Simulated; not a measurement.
# Optical spectrum of SnS, level by level, part 2 of 2

Aim: to see which settings the spectrum of SnS depends on, and what each costs.

DFT, PBE, plane-wave PAW, default files, scalar-relativistic, independent-particle optical response without local fields.

So far. Step 4 (Functional LDA): The static polarisability goes from 6.05 to 6.58 Å, the least direct gap goes from 1.66 to 1.55 eV, the onset goes from 1.66 to 1.55 eV and the strongest peak goes from 3.27 to 3.16 eV, at about the same cost. Step 5 (Scissors of 1.5 eV): The static polarisability goes from 6.05 to 4.16 Å, the least direct gap goes from 1.66 to 3.16 eV, the onset goes from 1.66 to 3.16 eV and the strongest peak goes from 3.27 to 4.76 eV, at about the same cost.

## (7) Functional PBEsol

The geometry of step 3 again, with the functional changed.

This step: DFT, PBEsol, plane-wave PAW, default files, scalar-relativistic, independent-particle optical response without local fields.

The input, input.yaml:

```yaml
crystal:
  lattice:
    - [4.333209989, 0.0, 0.0]
    - [0.0, 4.0664074437, 0.0]
    - [0.0, 0.0, 17.86]
  atoms:
    - { symbol: Sn, position: [0.0078833684, 0.0, 0.5799282411] }
    - { symbol: Sn, position: [0.5078833684, 0.5, 0.4200717589] }
    - { symbol: S, position: [0.0912166316, 0.0, 0.4361547751] }
    - { symbol: S, position: [0.5912166316, 0.5, 0.5638452249] }
kpoints:
  mp_grid: { grid: [6, 7, 1] }
scf:
  occupations: { method: fixed }
hamiltonian:
  xc: pbesol
  pseudopotentials: { kind: paw }
output:
  optics:
    e_range: [0, 15]
    de: 0.05
    sigma: 0.15
    nscf_kmesh: { grid: [12, 12, 1] }
    bands: { spectra_wanted_up_to: 15 }
```

Total energies of two functionals don't compare.

Launch:

```
> dft run input.yaml --threads 4 --pin off --max-ram 8192MiB --backend cpu --events-out ev --progress --plain --runs-dir out
```

Numbers of over 12 decimals in the logs are rounded to 6 here.

Output:

```text
[...]
Crystal: 4 atoms, lattice volume = 314.704 Å³
Basis set: ecut = 420 eV, 6141 PW (Γ)
Bands: 24, of which v1, the nominal top of the filled ones, is band 20 counted from 1 (19 counted from 0)
[...]
k-points: 16 of 42 (time reversal used)
[...]
SCF 1 converged in 10 iterations: F = -13670.859183 eV  dr2 = 4.44e-12
[...]
SCF converged after 10 iterations
Free energy (F): -13670.859183 eV
[...]
Fermi energy:    -0.966757 eV
[...]
(head of the table of spectra)
# eps_inf(xx yy zz) = 5.508844 5.518124 3.115740
# eps_inf_bands = all
# eps_inf_summed_bands(xx yy zz) = 5.476781 5.486079 3.083682
# eps_inf_completed(xx yy zz) = 5.508844 5.518124 3.115740
# k_sum = mesh_cells
# eps2_relative_error = 0.0006
# eps_inf_relative_error = 0.0038
# f_sum_n_eff(xx yy zz) = 22.691081 22.699790 22.692115 of n_electrons = 40.000000
# f_sum_n_eff_momentum_only(xx yy zz) = 22.211735 22.235247 22.230413
# n_bands = 88
# n_bands_set_by = photon_energy
# valid_up_to_ev = 20.375659
# evaluated_top_ev = 44.250000
# all_electron_strengths = true
# band_completion = completed
# lanczos_steps = 7
# wanted_up_to_ev = 15.000000
# change_inside_cells = 0.0006 (estimated)
```

It took 85 s on 4 threads of Arm Neoverse V2, shared host; peak memory 1.7 GiB; 5.6 min of CPU time.

This step gave:

- static polarisability along x: 6.408 Å
- onset (0.5 % absorbance, or the direct gap if higher): 1.581 eV
- strongest absorbance peak: 3.199 eV
- peak absorbance: 20.56 %
- least direct gap on the mesh: 1.581 eV
- bands summed: 88
- spectra valid up to: 20.38 eV
- electrons in the f-sum: 22.69

The absorbance of the free sheet, E ∥ x has structure finer than the step of the table below, so its rows give means over 0.5 eV, whole bins alone (the curve runs from 0 to 15 eV). Peaks (eV: height): base run 2.50: 19.0, 3.25: 20.7, 6.80: 10.9, 8.30: 9.06; functional PBEsol 2.45: 19.5, 3.20: 20.6, 6.75: 11.0, 8.25: 9.12.

The runs together, line E ∥ x. Table of absorbance of the free sheet, E ∥ x by photon energy; means over each step:

```
photon energy (eV)  base run (%)  functional PBEsol (%)
               1.0        3.8e-5                 7.1e-4
               1.5          1.02                   1.67
               2.0          4.73                   5.44
               2.5          14.9                   15.6
               3.0          13.6                   15.1
               3.5          17.8                   17.4
               4.0          13.7                   12.8
               4.5          11.0                   10.9
               5.0          10.3                   9.89
               5.5          8.45                   8.21
               6.0          7.50                   7.75
               6.5          9.24                   9.70
               7.0          8.48                   7.62
               7.5          5.50                   6.00
               8.0          6.04                   6.62
               8.5          7.38                   6.91
               9.0          6.80                   6.72
               9.5          7.06                   6.86
              10.0          6.03                   5.67
              10.5          5.55                   5.44
              11.0          4.66                   4.52
              11.5          4.35                   4.21
              12.0          2.86                   2.71
              12.5          2.74                   2.66
              13.0          2.47                   2.37
              13.5          2.40                   2.32
              14.0          2.04                   1.99
              14.5          1.77                   1.70
```

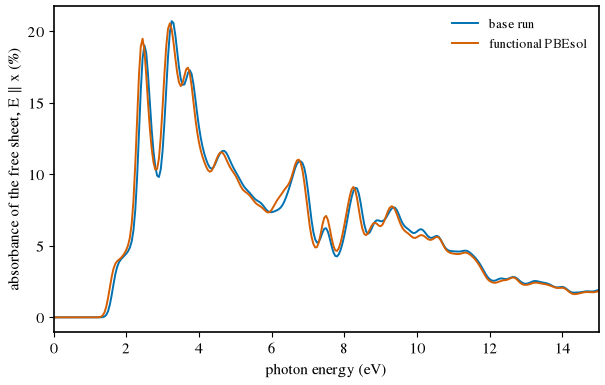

Absorbance of the free sheet, E ∥ x, plotted against photon energy.

The static polarisability goes from 6.05 to 6.41 Å, the least direct gap goes from 1.66 to 1.58 eV, the onset goes from 1.66 to 1.58 eV and the strongest peak goes from 3.27 to 3.20 eV, at about the same cost.

## (8) Line width, 0.3 eV

The broadening is typed; it stands in for lifetimes and for the finite mesh, and it sets peak heights.

This step: DFT, PBE, plane-wave PAW, default files, scalar-relativistic, independent-particle optical response without local fields.

Edit input.yaml of step 7 so:

```diff
@@ -15,3 +15,3 @@
 hamiltonian:
-  xc: pbesol
+  xc: pbe
   pseudopotentials: { kind: paw }
@@ -21,3 +21,3 @@
     de: 0.05
-    sigma: 0.15
+    sigma: 0.3
     nscf_kmesh: { grid: [12, 12, 1] }
```

Output:

```text
[...]
Crystal: 4 atoms, lattice volume = 314.704 Å³
Basis set: ecut = 420 eV, 6141 PW (Γ)
Bands: 24, of which v1, the nominal top of the filled ones, is band 20 counted from 1 (19 counted from 0)
[...]
k-points: 16 of 42 (time reversal used)
[...]
SCF 1 converged in 10 iterations: F = -13854.198187 eV  dr2 = 6.05e-12
[...]
SCF converged after 10 iterations
Free energy (F): -13854.198187 eV
[...]
Fermi energy:    -0.895134 eV
[...]
(head of the table of spectra)
# eps_inf(xx yy zz) = 5.273887 5.281876 3.094103
# eps_inf_bands = all
# eps_inf_summed_bands(xx yy zz) = 5.243065 5.251065 3.063228
# eps_inf_completed(xx yy zz) = 5.273887 5.281876 3.094103
# k_sum = mesh_cells
# eps2_relative_error = 0.0009
# eps_inf_relative_error = 0.0038
# f_sum_n_eff(xx yy zz) = 23.053310 23.073205 23.036799 of n_electrons = 40.000000
# f_sum_n_eff_momentum_only(xx yy zz) = 22.370719 22.382567 22.376357
# n_bands = 92
# n_bands_set_by = photon_energy
# valid_up_to_ev = 20.856455
# evaluated_top_ev = 46.350000
# all_electron_strengths = true
# band_completion = completed
# lanczos_steps = 7
# wanted_up_to_ev = 15.000000
# change_inside_cells = 0.0005 (estimated)
```

Run time: 85 s. Hardware: 4 threads; peak memory 1.7 GiB; 5.6 min of CPU time.

Read-outs, printed or worked out from the files:

- static polarisability along x: 6.074 Å
- onset (0.5 % absorbance, or the direct gap if higher): 1.659 eV
- strongest absorbance peak: 3.367 eV
- peak absorbance: 18.19 %
- least direct gap on the mesh: 1.659 eV
- bands summed: 92
- spectra valid up to: 20.86 eV
- program's estimate of the k-sum error in Im epsilon: 0.09 %
- electrons in the f-sum: 23.05

The absorbance of the free sheet, E ∥ x has structure finer than the step of the table below, so its rows give means over 0.5 eV, whole bins alone (the curve runs from 0 to 15 eV). Peaks (eV: height): base run 2.50: 19.0, 3.25: 20.7, 6.80: 10.9, 8.30: 9.06; line width, 0.3 eV 3.35: 18.2, 6.75: 10.0, 8.30: 7.85.

The runs together, line E ∥ x. The absorbance of the free sheet, E ∥ x by photon energy; means over each step:

```csv
photon energy (eV),base run (%),"line width, 0.3 eV (%)"
0.5,0,0
1.0,3.8e-5,0.0190
1.5,1.02,1.18
2.0,4.73,5.45
2.5,14.9,13.4
3.0,13.6,14.6
3.5,17.8,17.5
4.0,13.7,13.9
4.5,11.0,11.2
5.0,10.3,10.3
5.5,8.45,8.52
6.0,7.50,7.71
6.5,9.24,9.14
7.0,8.48,8.42
7.5,5.50,5.61
8.0,6.04,6.24
8.5,7.38,7.30
9.0,6.80,6.82
9.5,7.06,6.93
10.0,6.03,6.05
10.5,5.55,5.52
11.0,4.66,4.76
11.5,4.35,4.23
12.0,2.86,3.00
12.5,2.74,2.69
13.0,2.47,2.51
13.5,2.40,2.37
14.0,2.04,2.04
14.5,1.77,1.80
```

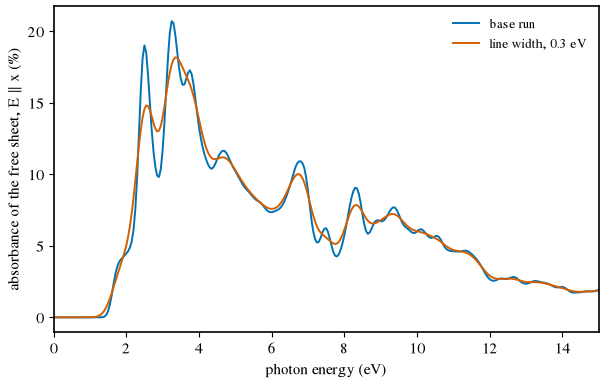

Absorbance of the free sheet, E ∥ x, plotted against photon energy.

The static polarisability goes from 6.05 to 6.07 Å, the least direct gap stays at 1.66 eV, the onset stays at 1.66 eV and the strongest peak goes from 3.27 to 3.37 eV, at about the same cost.

## (9) Runs side by side

Missteps, static runs and runs along another axis are left out of this table.

Times are for 4 threads of Arm Neoverse V2, shared host. Results by setting:

```csv
no.,run,static polarisability along x (Å),"onset (0.5 % absorbance, or the direct gap if higher) (eV)",strongest absorbance peak (eV),time,memory (GiB)
1,spectrum,6.050,1.659,3.268,84 s,1.7
2,functional LDA,6.582,1.549,3.155,84 s,1.7
3,scissors of 1.5 eV,4.165,3.159,4.764,77 s,1.6
4,functional PBEsol,6.408,1.581,3.199,85 s,1.7
5,"line width, 0.3 eV",6.074,1.659,3.367,85 s,1.7
```

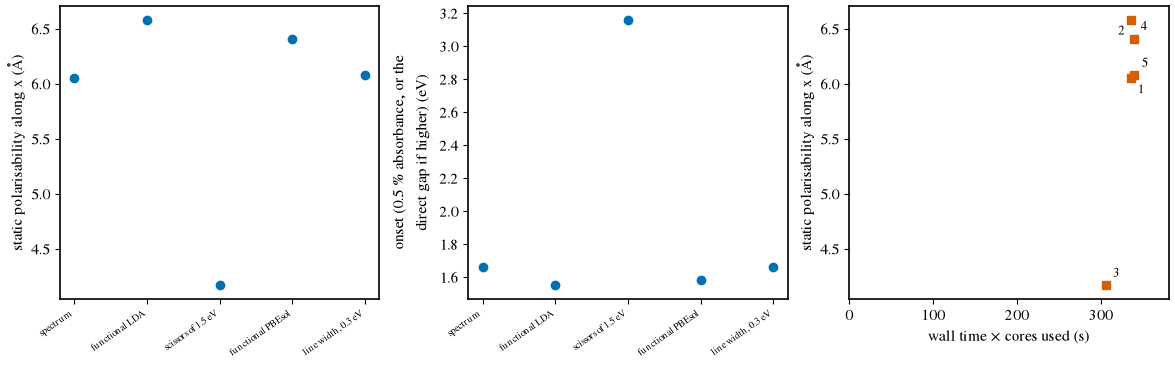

The series as plots; the last panel sets the first result against cost, with the runs numbered as in the table.

## (10) Summary of results

```yaml
static_polarisability_along_x: 6.05 Å
onset_0p5_absorbance_or_the_direct_gap_if_higher: 1.66 eV
strongest_absorbance_peak: 3.27 eV
peak_absorbance: 20.8 %
```

What this shows: The static polarisability, missteps apart, moves most in “scissors of 1.5 eV” (-31 %), “functional LDA” (+9 %) and “functional PBEsol” (+6 %). It changes by under 1 % in “line width, 0.3 eV”. Lines 0.15 eV wide carry a tail of absorption under the direct gap, past the threshold already at 1.51 eV. Across the runs of step 9 the static polarisability along x runs from 4.16 Å (scissors of 1.5 eV) to 6.58 Å (functional LDA). Excitons and phonon-assisted transitions are missing, and so are local fields; PBE gaps are as a rule too small, which pulls the onset down and the polarisability up. In the base run ε includes the program's bounded estimate of what the bands above those summed add. Spin-orbit coupling is left out although heavy atoms are present. In the base run the cell is 17.9 Å high, and the in-plane polarisability is (ε − 1) times that height over 4π; a run in another cell uses its own height.

[Logs are printed without paths, hosts, clocks, repeated set-up lines and the standing remarks that a program may print on its own settings, such as how far it seeks lower states.]

[Hosts, paths, dates, database ids (printed as entryN), source tags and the programs' standing remarks are cut or masked in the printed files.]
